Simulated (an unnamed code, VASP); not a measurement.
# AgI in two plane-wave programs

Aim: how closely do two programs agree when they are given the same cell, functional and k mesh?

Calculated with the unnamed code; plane waves, with VASP 6.6.1 beside it; band structure at HSE06.

The database entry behind the starting cell differs from later determinations by our own check (about 0.3 % short), so it need not match the best structure at ambient conditions.

### 1. Starting point

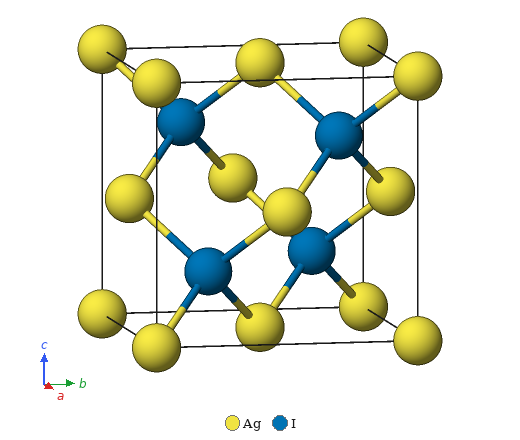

Start, viewed slightly off an axis; silver yellow, iodine blue. This picture shows the conventional cell, with its axes. Bonds to atoms that aren't drawn are left out. Some periodic images of atoms are drawn too.

### 2. The unnamed code: band structure, HSE06

The unnamed code runs on its default PAW (the set named soft_2) files.

The same path points are solved in both programs, so levels can be compared one by one.

input.yaml reads:

```yaml
crystal:
  lattice:
    - [0.0, 3.2365, 3.2365]
    - [3.2365, 0.0, 3.2365]
    - [3.2365, 3.2365, 0.0]
  atoms:
    - { symbol: Ag, position: [0.0, 0.0, 0.0] }
    - { symbol: I, position: [0.25, 0.25, 0.25] }
hamiltonian:
  xc: { exchange: pbe, correlation: pbe, exx: { coeff: 0.25, omega: 0.2 } }
  pseudopotentials: { kind: paw }
kpoints:
  mp_grid: { grid: [4, 4, 4] }
  band_path:
    path:
      - [0.0, 0.0, 0.0]
      - [0.5, 0.0, 0.5]
      - [0.5, 0.2, 0.7]
      - [0.4, 0.35, 0.75]
      - [0.15, 0.15, 0.3]
      - [0.2, 0.2, 0.2]
      - [0.55, 0.4, 0.55]
      - [0.6, 0.25, 0.65]
      - [0.5, 0.25, 0.75]
      - [0.5, 0.5, 0.5]
      - [0.375, 0.375, 0.75]
      - [0.5, 0.0, 0.5]
    npoints: 1
scf:
  occupations: { method: gaussian, width: 0.02 }
  n_extra_bands: 7
output:
  forces: true
  stress: true
  eigenvalues: true
  write_density: true
  write_potential: true
  elf: true
  volumetric_format: npy
```

Run with:

```console
$ dft run input.yaml --threads 4 --pin off --max-ram 9216MiB --backend cpu --events-out ev --progress --plain --runs-dir out
```

Numbers of over 12 decimals in the logs are rounded to 6 here.

Output:

```text
Warning: output.stress: scf.convergence.dr2_threshold = 1e-7 eV (the SCF's general default) is looser than the 2e-10 eV advised for a printed stress (1e-10 eV for each atom of the cell: 2). What an SCF threshold leaves in a stress goes as its square root, and in the free energy as the threshold itself, and one threshold admits the most on a small cell: [figures from the program's tests cut] Set scf.convergence.dr2_threshold to 2e-10 eV or tighter. The threshold is an SCF's pass mark: one that does not reach it within its budget of iterations ends unconverged, or closes short of it on a stop that the run arms, and scf.convergence.dr2_threshold's page says what that costs each kind of run
Warning: output.stress: scf.exx.energy_threshold = 1e-6 eV is looser than the 2e-8 eV advised for a stress under a hybrid functional (1e-8 eV for each atom of the cell: 2). Every SCF of the exchange loop can meet its threshold on dr2 while the loop round them stops early: no threshold on dr2 bounds what that leaves in the stress. Set scf.exx.energy_threshold to 2e-8 eV or tighter. The threshold is the loop's pass mark: a loop that does not reach it within its budget of cycles ends unconverged, and scf.exx.energy_threshold's page has the law
scf.n_extra_bands = 7 over 18 filled bands (N_el = 36.0): the run solves 25 bands
Engine: dft, aarch64-unknown-linux-gnu
Pseudopotentials: kind: paw
Pseudopotential: Ag, paw, valence charge 19, recommended cutoff 420 eV (normal), Ag.paw
Pseudopotential: I, paw, valence charge 17, recommended cutoff 420 eV (normal), I.paw
Functional definition: unnamed
  parameter a_1 = 0.25
  parameter omega_1 = 0.2/angstrom
  exchange = pbe_x + (-a_1)*pbe_x_sr(omega_1) + a_1*exact_x_sr(omega_1)
  correlation = pbe_c
Crystal: 2 atoms, lattice volume = 67.804 Å³
Basis set: ecut = 420 eV, 1363 PW (Γ), exchange–correlation on 64×64×64 points (8 copies of the dense FFT grid, shifted against one another)
Bands: 25, of which v1, the nominal top of the filled ones, is band 18 counted from 1 (17 counted from 0)
Symmetry: 24 space group operations
Space group: F-43m (ITA 216), of the structure as read, at distance tolerance 4.1e-5 Å
k-points: 8 of 64 (time reversal used)
Non-local potential: Ag, projectors of the file, l = 0: 3, l = 1: 2, l = 2: 2, l = 3: 1
Non-local potential: I, projectors of the file, l = 0: 2, l = 1: 2, l = 2: 2, l = 3: 2
PAW form: soft (Blöchl's): semilocal exchange-correlation on the pseudo side does not see the compensation charge
PAW frozen core: Ag, regenerated for the run's functional, and the local potential with it (the file was generated under x = pbe(κ = 0.804, μ = 0.219515), c = pbe(β = 0.066725))
PAW frozen core: I, regenerated for the run's functional, and the local potential with it (the file was generated under x = pbe(κ = 0.804, μ = 0.219515), c = pbe(β = 0.066725))
PAW one-centre angular grid: Ag, 590 points (default); XC on 96 Gauss nodes
PAW one-centre angular grid: I, 590 points (default); XC on 96 Gauss nodes
Initial density: superposition of atomic densities (neutral atoms: chi_scale 0, normalization atom), corrected by the library's trained network
Initial wavefunctions: pseudopotential atomic-orbital guess
Functional: x = pbe(κ = 0.804, μ = 0.219515), c = pbe(β = 0.066725), warm-up for x = pbe(κ = 0.804, μ = 0.219515) + 0.25 (exact − pbe) at short range (hse, ω = 0.2 Å⁻¹), c = pbe(β = 0.066725)
SCF iter   1: F=—  HF=-15103.954751 eV  |F-HF|=—  |Δ(HF+E_count)|=         —  Δρ=1.08e-3  dr2=7.31e-4  ethr=1.77e-3  ⟨swp⟩=11.6  Hψ=962  notcnv=0
preconditioner: auto → none  [insulator: Δε(μ)=1.328 eV  Ē_g=11.714 eV  σ=0.020 eV  W_gap=1.00  n_scr=14 (ndim 8)  ℏωp=19.1 eV  f_vac=0.216  D(μ)=0.00/eV (n_scr^D=0)]
iter 2 solved again at ethr=1.58e-7 eV; its pass at ethr=2.03e-6 eV (dr2=5.70e-5 eV) is discarded
SCF iter   2: F=-15103.955032 eV  HF=-15103.954973 eV  |F-HF|=5.86e-5  |Δ(HF+E_count)|=   2.23e-4  Δρ=3.09e-4  dr2=5.79e-5  ethr=1.58e-7  ⟨swp⟩=2.2  Hψ=966  notcnv=0  defer=3
SCF 1 stopped early in 2 iterations: F = -15103.955032 eV  dr2 = 5.79e-5
  greatest PAW one-centre occupation: 1.000 electrons in one spin orbital (limit 2), on the Ag atom at site 0 (counted from 0), in its partial waves of l = 0
Initial density: handed on by an earlier stage of this run
Initial wavefunctions: those handed on with the density
Functional: x = pbe(κ = 0.804, μ = 0.219515) + 0.25 (exact − pbe) at short range (hse, ω = 0.2 Å⁻¹), c = pbe(β = 0.066725)
Exchange kernel: α = 0.2500, screened, ω = 0.2000 Å⁻¹, Wigner–Seitz truncation, v(0) = 1120.6209 eV·Å³, q-mesh 4×4×4, nearest image of the exchange supercell L = 18.31 Å, pair-density grid 18×18×18, without the augmentation charges, whose exchange is taken in its separable form by FFT convolution over the k-point mesh (sized by the pseudopotential files, 25×25×25 at the most), smooth part of the exact exchange by density-matrix convolution
Frozen-core exchange: fock
SCF iter   1: F=—  HF=-15112.135010 eV  |F-HF|=—  |Δ(HF+E_count)|=         —  Δρ=7.62e-3  dr2=4.58e-2  ethr=1.61e-6  ⟨swp⟩=7.6  Hψ=901  notcnv=0
preconditioner: auto → none  [insulator: Δε(μ)=2.522 eV  Ē_g=13.578 eV  σ=0.020 eV  W_gap=1.00  n_scr=14 (ndim 8)  ℏωp=19.1 eV  f_vac=0.216  D(μ)=0.00/eV (n_scr^D=0)]
SCF iter   2: F=—  HF=-15112.124243 eV  |F-HF|=—  |Δ(HF+E_count)|=   1.08e-2  Δρ=3.53e-3  dr2=6.52e-3  ethr=1.61e-6  ⟨swp⟩=4.2  Hψ=634  notcnv=0
SCF iter   3: F=—  HF=-15112.129598 eV  |F-HF|=—  |Δ(HF+E_count)|=   5.36e-3  Δρ=1.51e-3  dr2=1.24e-3  ethr=1.61e-6  ⟨swp⟩=4.5  Hψ=612  notcnv=0
SCF iter   4: F=—  HF=-15112.129418 eV  |F-HF|=—  |Δ(HF+E_count)|=   1.80e-4  Δρ=6.99e-4  dr2=2.16e-4  ethr=1.61e-6  ⟨swp⟩=2.8  Hψ=361  notcnv=0
SCF iter   5: F=—  HF=-15112.129790 eV  |F-HF|=—  |Δ(HF+E_count)|=   3.72e-4  Δρ=3.88e-4  dr2=8.91e-5  ethr=4.96e-7  ⟨swp⟩=3.6  Hψ=446  notcnv=0  defer=1
SCF iter   6: F=-15112.129764 eV  HF=-15112.129764 eV  |F-HF|=2.29e-7  |Δ(HF+E_count)|=   2.58e-5  Δρ=3.15e-5  dr2=3.34e-6  ethr=2.39e-7  ⟨swp⟩=3.0  Hψ=410  notcnv=0
SCF 2 stopped early in 6 iterations: F = -15112.129764 eV  dr2 = 3.34e-6
  greatest PAW one-centre occupation: 1.001 electrons in one spin orbital (limit 2), on the Ag atom at site 0 (counted from 0), in its partial waves of l = 0
hybrid outer 1: dexx = +8.397e-3 eV, tail = 2.80e-5 eV
Exchange kernel: α = 0.2500, screened, ω = 0.2000 Å⁻¹, Wigner–Seitz truncation, v(0) = 1120.6209 eV·Å³, q-mesh 4×4×4, nearest image of the exchange supercell L = 18.31 Å, pair-density grid 18×18×18, without the augmentation charges, whose exchange is taken in its separable form by FFT convolution over the k-point mesh (sized by the pseudopotential files, 25×25×25 at the most), smooth part of the exact exchange by density-matrix convolution
Frozen-core exchange: fock
SCF iter   1: F=—  HF=-15112.129791 eV  |F-HF|=—  |Δ(HF+E_count)|=         —  Δρ=4.33e-5  dr2=9.31e-7  ethr=3.89e-7  ⟨swp⟩=5.9  Hψ=520  notcnv=0
preconditioner: auto → none  [insulator: Δε(μ)=2.518 eV  Ē_g=13.454 eV  σ=0.020 eV  W_gap=1.00  n_scr=14 (ndim 8)  ℏωp=19.1 eV  f_vac=0.223  D(μ)=0.00/eV (n_scr^D=0)]
SCF iter   2: F=—  HF=-15112.129791 eV  |F-HF|=—  |Δ(HF+E_count)|=   1.31e-7  Δρ=1.49e-5  dr2=8.75e-8  ethr=2.05e-9  ⟨swp⟩=3.5  Hψ=452  notcnv=0
SCF iter   3: F=-15112.129791 eV  HF=-15112.129791 eV  |F-HF|=1.22e-9  |Δ(HF+E_count)|=   1.44e-7  Δρ=2.82e-6  dr2=2.80e-9  ethr=1.98e-10  ⟨swp⟩=3.9  Hψ=447  notcnv=0  defer=5
SCF 3 converged in 3 iterations: F = -15112.129791 eV  dr2 = 2.80e-9
  Residual-converged pass: ⟨swp⟩=3.1  Hψ=431  notcnv=0  max |occ|·‖R‖ = 2.2e-6 eV (tolerance 2.4e-6 eV)  dr2=2.81e-9  dr2_onsite=6.76e-10  max |Δocc| = 0.0e0
hybrid outer 2: dexx = +3.018e-7 eV, tail = 2.37e-8 eV, Δε = 3.18e-3 eV (about 1.11e-4 eV left of the loop's levels)
NSCF: frozen V_eff on 12 k-points
hybrid SCF converged: 2 outer / 9 inner (+2 warm-up), last move |dexx| = 3.02e-7 eV, tail = 2.37e-8 eV
Stability not checked: this state was not tested for a lower state beside it, because the functional holds exact exchange (a hybrid, or Hartree-Fock), whose exchange loop this test does not read (fock_operator; see scf.lower_state_search)
Free energy (F): -15112.129791 eV
Frozen-core exchange: fock
Harris-Foulkes:  -15112.129791 eV  (|F-HF|=1.22e-9)
Internal energy: -15112.129791 eV  (E = F + TS)
E sigma→0 (E₀):  -15112.129791 eV
Fermi energy:    7.472266 eV
--- Per-component energies (eV) ---
  E_band       = -861.213550
  E_kinetic    = 718.539496
  E_local      = -5495.501772  (includes V_loc(G=0)·N_el)
  E_nonlocal   = -6.764459
  E_hartree    = 2605.715992
  E_xc         = -249.477245
  E_vxc        = -287.317819  (∫ρ·V_xc dr)
  E_exx        = -131.058848  (= α·E_x^exact, valence–valence)
  E_paw        = -8661.638239  (= ΣΔE_a)
  E_vpaw       = -739.481966  (= ΣTr[D̂ρ^β])
  E_aug_tail   = 0.000286  (compensation charges beyond the density's cutoff)
  E_ewald      = -3891.008651
  E_core_change = -0.936351  (= ΣΔE_core)
  E_smearing   = -0.000000  (= −TS)
  E_closure    = 0.000000  (closes the sum)
  Σ components = -15112.129791   (vs F -15112.129791, Δ=0.00e0)
--- Forces (eV/Å), atoms counted from 1 ---
  atom   1  Ag     0.00000000     0.00000000    -0.00000000
  atom   2  I     -0.00000000     0.00000000     0.00000000
  max |Σ_I F_I| component: 2.39e-18 eV/Å
--- Stress (GPa, compression-positive) ---
        2.178943      -0.000000      -0.000000
       -0.000000       2.178943       0.000000
       -0.000000       0.000000       2.178943
  P = ⅓ Tr σ = 2.1789 GPa (21.789 kbar)
--- Band table (eV; the first three rows and the last of 8) ---
  k-point 0: bands = [... 14 lower, 2.4060, 6.2132, 6.2132, 6.2132, 8.7311, 13.1546, 13.1546, 13.1546, ... 3 higher]
  k-point 1: bands = [... 14 lower, 2.4024, 4.2996, 5.8117, 5.8117, 10.0208, 13.0954, 13.6393, 13.6393, ... 3 higher]
  k-point 2: bands = [... 14 lower, 2.4333, 2.5618, 5.4258, 5.4258, 10.1648, 13.6237, 13.6237, 14.6299, ... 3 higher]
  k-point 7: bands = [... 14 lower, 2.7402, 2.8500, 3.9152, 4.3283, 12.3702, 12.4570, 13.8666, 14.3699, ... 3 higher]
```

The job ended after 24 s (4 threads of Arm Neoverse V1, shared host; peak memory 0.9 GiB; 88 s of CPU time).

### 3. VASP: band structure, HSE06

The same cell, functional, mesh and smearing now go to VASP, with its own data sets and cutoff.

Lines of VASP's logs that name or quote its potential files are left out.

INCAR reads:

```
SYSTEM = AgI
PREC = Accurate
ENCUT = 400
EDIFF = 1E-06
NELM = 100
ISMEAR = 0
SIGMA = 0.02
LREAL = .FALSE.
ALGO = Normal
LHFCALC = .TRUE.
AEXX = 0.25
GGA = PE
HFSCREEN = 0.2
LASPH = .TRUE.
NBANDS = 15
PRECFOCK = Fast
LORBIT = 11
LWAVE = .FALSE.
LCHARG = .FALSE.
KPAR = 4
```

POSCAR reads:

```
AgI
1.0
    0.0000000000      3.2365000000      3.2365000000
    3.2365000000      0.0000000000      3.2365000000
    3.2365000000      3.2365000000      0.0000000000
Ag I
1 1
Direct
    0.0000000000      0.0000000000      0.0000000000
    0.2500000000      0.2500000000      0.2500000000
```

KPOINTS reads:

```
Automatic mesh
0
Gamma
4 4 4
0 0 0
```

KPOINTS_OPT reads:

```
Line mode
6
Line-mode
Reciprocal
  0.00000000   0.00000000   0.00000000 GAMMA
  0.50000000   0.00000000   0.50000000 X

  0.50000000   0.00000000   0.50000000 X
  0.50000000   0.25000000   0.75000000 W

  0.50000000   0.25000000   0.75000000 W
  0.37500000   0.37500000   0.75000000 K

  0.37500000   0.37500000   0.75000000 K
  0.00000000   0.00000000   0.00000000 GAMMA

  0.00000000   0.00000000   0.00000000 GAMMA
  0.50000000   0.50000000   0.50000000 L

  0.50000000   0.50000000   0.50000000 L
  0.62500000   0.25000000   0.62500000 U

  0.62500000   0.25000000   0.62500000 U
  0.50000000   0.25000000   0.75000000 W

  0.50000000   0.25000000   0.75000000 W
  0.50000000   0.50000000   0.50000000 L

  0.50000000   0.50000000   0.50000000 L
  0.37500000   0.37500000   0.75000000 K

  0.62500000   0.25000000   0.62500000 U
  0.50000000   0.00000000   0.50000000 X
```

PAW data sets: Ag and I (PBE family, release 64).

Run with:

```console
$ mpirun -np 4 vasp_std
```

Output:

```text
[banner, memory and clock lines left out]
running    4 mpi-ranks, on    1 nodes
 distrk:  each k-point on    1 cores,    4 groups
 distr:  one band on    1 cores,    1 groups

 POSCAR found type information on POSCAR AgI
 POSCAR found :  2 types and       2 ions
 LDA part: xc-table for (Slater+PW92), standard interpolation
 found WAVECAR, reading the header
 POSCAR, INCAR and KPOINTS ok, starting setup
 FFT: planning ... GRIDC
 FFT: planning ... GRID_SOFT
 FFT: planning ... GRID
 reading WAVECAR
 the WAVECAR file was read successfully
 initial charge from wavefunction
 entering main loop
       N       E                     dE             d eps       ncg     rms          rms(c)
DAV:   1    -0.571476548917E+01   -0.57148E+01   -0.49933E-01   240   0.848E+00    0.308E+00
DAV:   2    -0.571369652206E+01    0.10690E-02   -0.93456E-02   275   0.362E+00    0.260E+00
DAV:   3    -0.571336767131E+01    0.32885E-03   -0.91364E-03   282   0.111E+00    0.160E+00
DAV:   4    -0.571332269951E+01    0.44972E-04   -0.56159E-04   282   0.174E-01    0.859E-01
DAV:   5    -0.571323541575E+01    0.87284E-04   -0.51523E-05   316   0.936E-02    0.496E-01
DAV:   6    -0.571321491140E+01    0.20504E-04   -0.25438E-05   275   0.407E-02    0.288E-01
DAV:   7    -0.571321008784E+01    0.48236E-05   -0.53400E-06   308   0.171E-02    0.173E-01
DAV:   8    -0.571320916394E+01    0.92390E-06   -0.14390E-06   261   0.875E-03
   1 F= -.57132092E+01 E0= -.57132092E+01  d E =-.251869E-22
 Start KPOINTS_OPT (optional k-point list driver)
k-point batch [1-8\60]
       N       E                     dE             ncg
DAV:   1     0.595515145739E+03   -0.21563E+04      248
DAV:   2    -0.229430244593E+03   -0.82495E+03      261
DAV:   3    -0.270236994173E+03   -0.40807E+02      282
DAV:   4    -0.270949925092E+03   -0.71293E+00      381
DAV:   5    -0.270955191838E+03   -0.52667E-02      304
DAV:   6    -0.270955229514E+03   -0.37676E-04      352
DAV:   7    -0.270955229757E+03   -0.24340E-06      225
[...]
k-point batch [57-60\60]
       N       E                     dE             ncg
DAV:   1     0.225457894426E+04   -0.18425E+04      120
DAV:   2     0.185279985727E+04   -0.40178E+03      141
DAV:   3     0.183445063219E+04   -0.18349E+02      141
DAV:   4     0.183409778841E+04   -0.35284E+00      201
DAV:   5     0.183409492662E+04   -0.28618E-02      148
DAV:   6     0.183409490423E+04   -0.22387E-04      180
DAV:   7     0.183409490410E+04   -0.12715E-06      116
```

Hardware: 4 MPI ranks of Intel Xeon Platinum 8488C (Sapphire Rapids), shared host.

[end of part 1 of 2]

[Lines on the potential files, build, host, timing and source positions are cut from VASP's logs without a mark.]

[Logs are printed without paths, hosts, clocks, repeated set-up lines and the standing remarks that a program may print on its own settings, such as how far it seeks lower states.]

[Hosts, paths, dates, database ids (printed as entryN), source tags and the programs' standing remarks are cut or masked in the printed files.]
